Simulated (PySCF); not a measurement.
## Energy of W along an even scaling of the cell

System: W (1 atom in the cell).
Method: Kohn-Sham DFT of a periodic cell in Gaussian orbitals, LDA, DZVP-MOLOPT-SR/GTH-PBE, no spin polarisation (PySCF 2.14.0).

The 7 runs differ only in the geometry, by an even scaling of the cell at fixed fractional positions. The structure derives from an entry of the Crystallography Open Database.

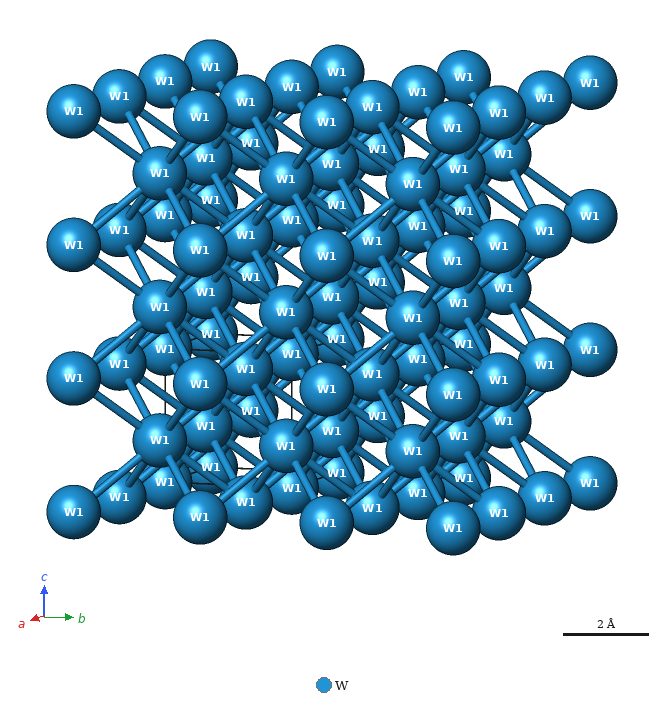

Figure 1. The structure of run 4 (ball-and-stick view of the cell 2 times as large as that of the calculation, set on its symmetry axes, repeated 3 × 3 × 3, seen slightly off an axis; atoms are numbered from 1 in the order of the input). An atom can appear more than once, as a periodic image.

### Input of run 4
```python
import json
import numpy as np
from pyscf.pbc import gto, scf, dft, df
from pyscf.pbc.tools import pyscf_ase
from ase.io import read

atoms = read('POSCAR')
cell = pyscf_ase.cell_from_ase(atoms)
cell.basis = 'DZVP-MOLOPT-SR-GTH-q14'
cell.pseudo = 'GTH-PBE-q14'
cell.ke_cutoff = 93  # hartree
cell.exp_to_discard = 0.02
cell.precision = 1e-08
cell.max_memory = 5880  # MB
cell.verbose = 4
cell.build()

res = {}
kpts = cell.make_kpts([4, 4, 4])
mf = dft.KRKS(cell, kpts, xc='LDA_X,LDA_C_PW')
mf = mf.multigrid_numint()
mf = mf.smearing(sigma=0.00183747, method='fermi')  # hartree
mf.conv_tol = 1e-07
mf.max_cycle = 60

atoms.calc = pyscf_ase.PySCF(method=mf)
print('ASE energy = %.8f eV' % atoms.get_potential_energy())
mf = atoms.calc.method_scan
res.update(converged=bool(mf.converged), e_tot=mf.e_tot, nelec=cell.nelectron, nao=cell.nao, mesh=list(map(int, cell.mesh)), a=cell.lattice_vectors().tolist(), coords=cell.atom_coords().tolist(),
           mo_energy=[np.real(x).tolist() for x in mf.mo_energy], mo_occ=[np.real(x).tolist() for x in mf.mo_occ])
res.update(e_free=mf.e_free, e_zero=mf.e_zero)
res.update(kpts=cell.get_scaled_kpts(kpts).tolist())
res['parts'] = {k: float(np.real(v)) for k, v in mf.scf_summary.items() if np.isscalar(v)}
json.dump(res, open('results.json', 'w'))
if not mf.converged:
    raise SystemExit('SCF not converged')

print('levels (eV)')
for i, kp in enumerate(res['kpts'][:40]):
    print('k %7.4f %7.4f %7.4f  ' % tuple(kp), ' '.join('%.3f' % (x * 27.211386) for x in res['mo_energy'][i][:12]))

# Mulliken populations
dm, s = np.asarray(mf.make_rdm1()), np.asarray(mf.get_ovlp())
sites = cell.aoslice_by_atom()[:, 2:]
tot = np.einsum('kij,kji->i', dm, s).real / len(kpts)
res['mulliken'] = [cell.atom_charge(i) - tot[a0:a1].sum() for i, (a0, a1) in enumerate(sites)]
print('Mulliken charges', np.round(res['mulliken'], 5))
res['done'] = True
json.dump(res, open('results.json', 'w'))
```

### File POSCAR of run 4
```
W
1.0
   -1.5823450000      1.5823450000      1.5823450000
    1.5823450000     -1.5823450000      1.5823450000
    1.5823450000      1.5823450000     -1.5823450000
W
1
Direct
    0.0000000000      0.0000000000      0.0000000000
```

Command:
```bash
OMP_NUM_THREADS=4 python -u run.py > log
```

Run 6 differs from it as follows:
```diff
-   -1.5823450000      1.5823450000      1.5823450000
-    1.5823450000     -1.5823450000      1.5823450000
-    1.5823450000      1.5823450000     -1.5823450000
+   -1.6031677168      1.6031677168      1.6031677168
+    1.6031677168     -1.6031677168      1.6031677168
+    1.6031677168      1.6031677168     -1.6031677168
```

### Results, with one run withheld

```tsv
run	volume per atom (Å³)	free energy per atom, from the lowest run given (meV)
1	14.897	22.09
2	15.214	3.63
3	15.531	0.00
4	15.848	9.66
5	16.165	31.23
6	16.482	?
7	16.798	105.25
```

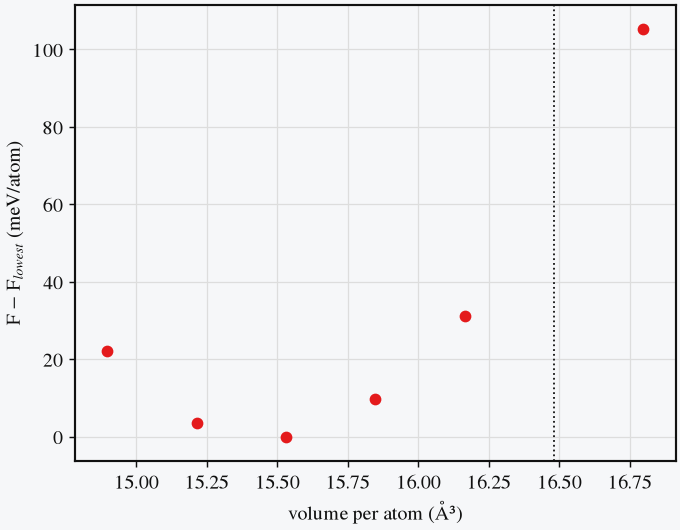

Figure 2. Free energy per atom of the runs given; the dotted line marks run 6.

Estimate the energy of run 6 from the others.

A cubic polynomial in V^(−2/3) (the Birch–Murnaghan form), fitted to the 6 runs given, misses them by at most 0.01 meV per atom. With x = V^(−2/3) − 0.15934 Å⁻², it reads F = 4.3226 − 5136.8 x + 1.3957e+06 x² + 1.3232e+06 x³ (meV per atom). At run 6 it gives 63.51 meV per atom, and the run itself gives 63.47. The fit has its minimum at 15.454 Å³ per atom, where V d²F/dV² gives 336 GPa: the bulk modulus at this level, since symmetry fixes the shape and the positions.

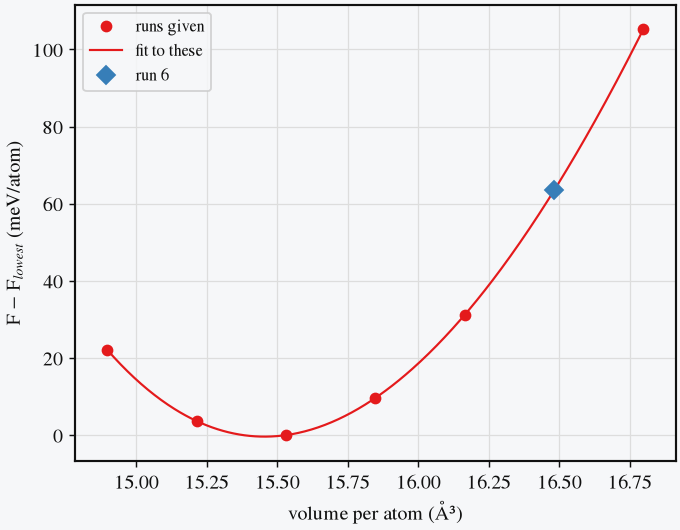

Figure 3. The fit and the withheld run.

### Output, shortened to warnings, some set-up lines, iterations and results (run 6)
```
[...]
cycle= 1 E= -68.0684777119882  delta_E= -0.356  |g|= 3.24  |ddm|= 32.6
cycle= 2 E= -68.1131217858368  delta_E= -0.0446  |g|= 2.15  |ddm|= 26.6
cycle= 3 E= -68.1478334700786  delta_E= -0.0347  |g|= 0.0483  |ddm|= 9.73
cycle= 4 E= -68.1478539166616  delta_E= -2.04e-05  |g|= 0.00367  |ddm|= 0.35
cycle= 5 E= -68.1478542022238  delta_E= -2.86e-07  |g|= 8.62e-06  |ddm|= 0.0214
cycle= 6 E= -68.1478542025089  delta_E= -2.85e-10  |g|= 3.59e-08  |ddm|= 3.88e-05
    sigma = 0.00183747  Optimized mu = 0.784572116877  entropy = 0.0180613788752
nelec by numeric integration = 13.999999999999996
    Total E(T) = -68.1478542025097  Free energy = -68.1478873897515  E0 = -68.1478707961306
Extra cycle  E= -68.1478542025097  delta_E= -7.67e-13  |g|= 1.97e-08  |ddm|= 2.24e-07
converged SCF energy = -68.1478542025097
ASE energy = -1854.39756714 eV
levels (eV)
k  0.0000  0.0000  0.0000   -52.105 -16.251 -16.251 -16.251 12.029 20.433 20.433 20.433 23.799 23.799 37.448 37.448
k -0.0000  0.0000  0.2500   -52.046 -16.857 -16.446 -16.254 14.406 19.157 19.761 23.066 23.175 23.950 37.714 38.088
k -0.0000  0.0000  0.5000   -51.987 -17.422 -16.635 -16.257 15.456 18.174 22.103 23.643 24.595 27.543 32.040 34.358
k  0.0000 -0.0000  0.7500   -52.046 -16.857 -16.446 -16.254 14.406 19.157 19.761 23.066 23.175 23.950 37.714 38.088
k -0.0000  0.2500  0.0000   -52.046 -16.857 -16.446 -16.254 14.406 19.157 19.761 23.066 23.175 23.950 37.714 38.088
k -0.0000  0.2500  0.2500   -51.987 -17.212 -16.749 -16.376 16.812 18.418 19.381 23.352 24.550 28.319 32.129 35.981
k -0.0000  0.2500  0.5000   -51.987 -17.212 -16.749 -16.376 16.812 18.418 19.381 23.352 24.550 28.319 32.129 35.981
k  0.0000  0.2500  0.7500   -52.046 -16.857 -16.446 -16.254 14.406 19.157 19.761 23.066 23.175 23.950 37.714 38.088
k -0.0000  0.5000  0.0000   -51.987 -17.422 -16.635 -16.257 15.456 18.174 22.103 23.643 24.595 27.543 32.040 34.358
k -0.0000  0.5000  0.2500   -51.987 -17.212 -16.749 -16.376 16.812 18.418 19.381 23.352 24.550 28.319 32.129 35.981
k -0.0000  0.5000  0.5000   -51.987 -17.422 -16.635 -16.257 15.456 18.174 22.103 23.643 24.595 27.543 32.040 34.358
k  0.0000  0.5000  0.7500   -51.987 -17.212 -16.749 -16.376 16.812 18.418 19.381 23.352 24.550 28.319 32.129 35.981
k  0.0000  0.7500 -0.0000   -52.046 -16.857 -16.446 -16.254 14.406 19.157 19.761 23.066 23.175 23.950 37.714 38.088
k  0.0000  0.7500  0.2500   -52.046 -16.857 -16.446 -16.254 14.406 19.157 19.761 23.066 23.175 23.950 37.714 38.088
k -0.0000  0.7500  0.5000   -51.987 -17.212 -16.749 -16.376 16.812 18.418 19.381 23.352 24.550 28.319 32.129 35.981
k  0.0000  0.7500  0.7500   -51.987 -17.212 -16.749 -16.376 16.812 18.418 19.381 23.352 24.550 28.319 32.129 35.981
k  0.2500 -0.0000  0.0000   -52.046 -16.857 -16.446 -16.254 14.406 19.157 19.761 23.066 23.175 23.950 37.714 38.088
k  0.2500  0.0000  0.2500   -51.987 -17.212 -16.749 -16.376 16.812 18.418 19.381 23.352 24.550 28.319 32.129 35.981
k  0.2500 -0.0000  0.5000   -51.987 -17.212 -16.749 -16.376 16.812 18.418 19.381 23.352 24.550 28.319 32.129 35.981
k  0.2500  0.0000  0.7500   -52.046 -16.857 -16.446 -16.254 14.406 19.157 19.761 23.066 23.175 23.950 37.714 38.088
[...]
```

Notes: Points of doubt noted for this run: coarse mesh. Spin–orbit coupling is left out, which matters for W. The k-point mesh is coarse for a cell of this size, so the results may not be converged.

Timing: 7 timed runs behind this needed 26 to 29 s of wall time each (median 27 s), on 4 threads of Arm Neoverse V2. The hosts were shared, so the times are rough.
